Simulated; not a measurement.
# Formation energy of H_F in InF₃

H on an F site (H_F) in InF₃ (R3̄c), in a supercell of 64 atoms. The energies are PBEsol results of an electronic-structure code. Formation energies are given with chemical potentials of the pure elements. For F that is the F-rich limit. Other conditions shift all charge states alike, by an amount that depends on the compounds of H too. The solid line is the lowest formation energy, dotted lines continue each charge state, and the slope is the charge.

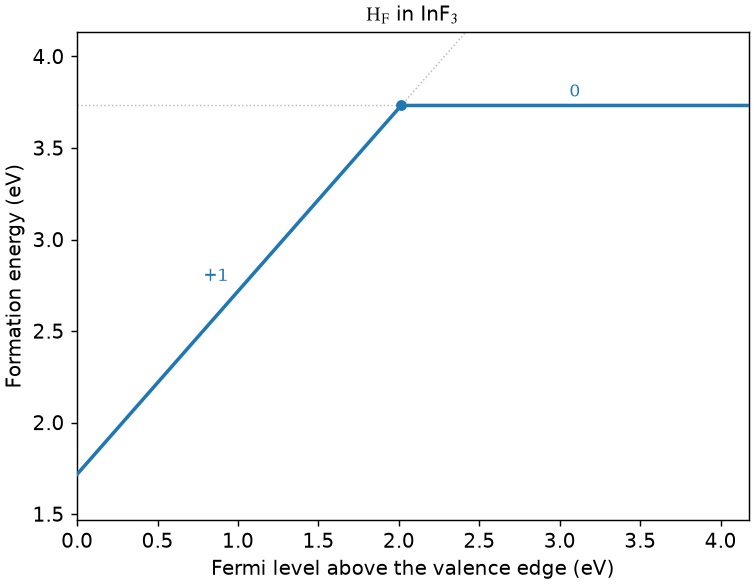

**Which charge state is the lowest with the Fermi level 0.8 eV above the valence edge, and what does the defect cost there?** +1, at 2.52 eV.

**Where is the level ε(+1/0)?** 2.01 eV above the valence edge, which is 2.16 eV below the conduction edge.

Charge states from +1 to −1 were run. In charge state −1 carriers would sit in a band of the host, so it is left out. Charged states carry corrections for the periodic images and the potential's zero, of up to 0.25 eV. The gap of 4.17 eV is that of PBEsol, which is as a rule too small; with a hybrid functional levels can move by an eV or more too. H is taken from the pure element. If one of its compounds is more stable under these conditions, the defect costs more, by the same amount in every charge state.

Values given without a source come from calculations.

Wall times in the study that this comes from, which may hold more runs than are used here, all on 4 threads of Arm Neoverse V1, shared host:

| run | level | formula | atoms | charge | k-mesh | cutoff | runs | wall time |
| --- | --- | --- | --- | --- | --- | --- | --- | --- |
| relaxation of atoms | PBEsol, spin-polarised | In16HF47 | 64 | -1 | 1×1×1 | 420 eV | 1 | 2.9 min |
| relaxation of atoms | PBEsol | In16HF47 | 64 | 0 | 1×1×1 | 420 eV | 1 | 79 s |
| relaxation of atoms | PBEsol, spin-polarised | In16HF47 | 64 | +1 | 1×1×1 | 420 eV | 1 | 17 min |
| relaxation of atoms and bands | PBEsol | InF3 | 8 | 0 | 2×2×2 | 420 eV | 1 | 4.5 s |
| SCF and fields at the nuclei, from a saved state | PBEsol, spin-polarised | In16HF47 | 64 | -1 | 2×2×2 | 420 eV | 1 | 3.9 min |
| SCF, from a saved state | PBEsol | In16HF47 | 64 | 0 | 2×2×2 | 420 eV | 3 | 99 s to 1.9 min each |
| SCF and fields at the nuclei, from a saved state | PBEsol, spin-polarised | In16HF47 | 64 | +1 | 2×2×2 | 420 eV | 1 | 4.1 min |
| SCF and bands | PBEsol | InF3 | 8 | 0 | 4×4×4 | 420 eV | 1 | 4.7 s |
| place-levels (post-processing) | PBEsol | In16HF47 | 64 | 0 | – | – | 1 | 0.38 s |

Each time is that of one step. Some steps read the files of earlier runs, which need not all be listed here.
